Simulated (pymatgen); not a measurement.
# Rb₂NaAlF₆: powder lines of still and of vibrating atoms

Rb₂NaAlF₆ (space group Fm3̄m, No. 225), with a = 8.449 Å (computed by DFT). The lines were computed for X-rays of 1.39222 Å by kinematic theory, once with the atoms at rest and then with B factors that average 0.36 Å², 0.72 Å² and 1.45 Å². Each pattern is scaled to its strongest line; the right panel compares each line with its height for atoms at rest, relative to the line at the lowest angle.

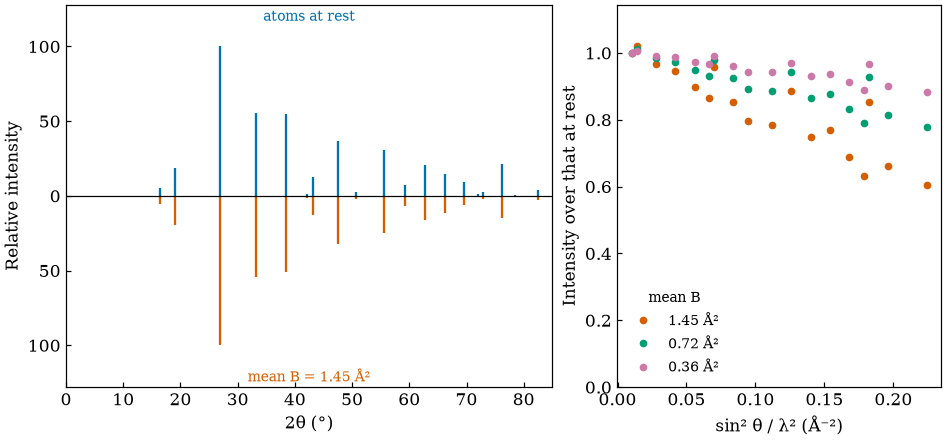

Thermal motion leaves every line where it is and weakens it by exp(−2B sin² θ/λ²), the more the higher the angle. (800) at 82.46°, the line at the highest angle that all runs share, keeps 61 % of its intensity when B averages 1.45 Å², measured against (111) at 16.41°. The formula with that mean B gives 54 %. The difference comes from the atoms' unlike B factors, which weigh differently in each line. Whether Rb₂NaAlF₆ takes this structure at room conditions isn't tested here.

Wall times of the underlying runs (pymatgen, X-ray powder pattern, Rb2NaAlF6): 4 runs, 1.5 to 1.6 s each, on 1 thread of Arm Neoverse V1, shared host.
